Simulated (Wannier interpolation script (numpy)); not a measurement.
# Hall conductivity of ferromagnetic Fe₄N

Fe₄N in the cubic space group Pm3̄m; a = 3.674 Å. The ferromagnetic state has a spin moment of 9.02 μB a primitive cell. Bands with spin–orbit coupling from PBE in Quantum ESPRESSO were turned into Wannier functions on 3 × 3 × 3 k-points and interpolated to 57 × 57 × 57 for the sum, with Fermi occupations at 300 K. Moments lie along a cube edge. Positive values count along the magnetisation (the majority spins point the other way).

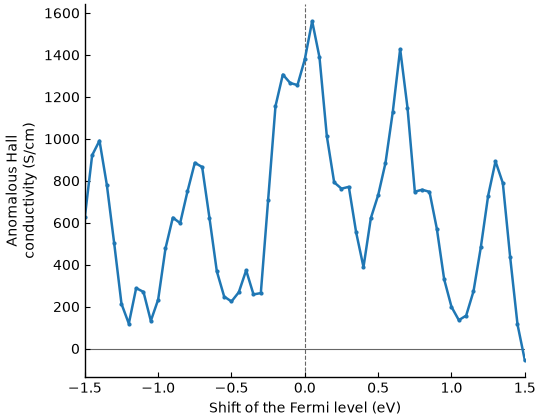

At the Fermi level the anomalous Hall conductivity is 1380 S/cm. Within 0.1 eV to either side it lies between 1260 and 1560 S/cm. The curve crosses zero at about +1.50 eV. Other potentials or Wannier functions can move such values by a tenth or more. Small kinks in the curve can come from the finite mesh. Moving along the axis means filling or emptying the same bands, so it only hints at what an alloy would do. What impurities add to the effect isn't part of this sum.

Values given without a source come from calculations.

Measured cost of this study's runs, whether or not they are used above (PBE, spin-orbit, Fe4N, 5 atoms, cutoff 925.2 eV), on shared hosts:

| program | run | k-mesh | hardware | wall time |
| --- | --- | --- | --- | --- |
| Quantum ESPRESSO's pw.x | SCF | 5×5×5 | 4 MPI ranks of Arm Neoverse V2 | 1.9 min |
| Quantum ESPRESSO's pw.x | states at fixed density | 3×3×3 | 4 MPI ranks of Arm Neoverse V2 | 2.8 min |
| Wannier interpolation script | sums over meshes up to 57×57×57 | 3×3×3 | 4 threads of Arm Neoverse V2 | 3.7 min |

Each time is that of one step. Some steps read the files of earlier runs, which need not all be listed here.
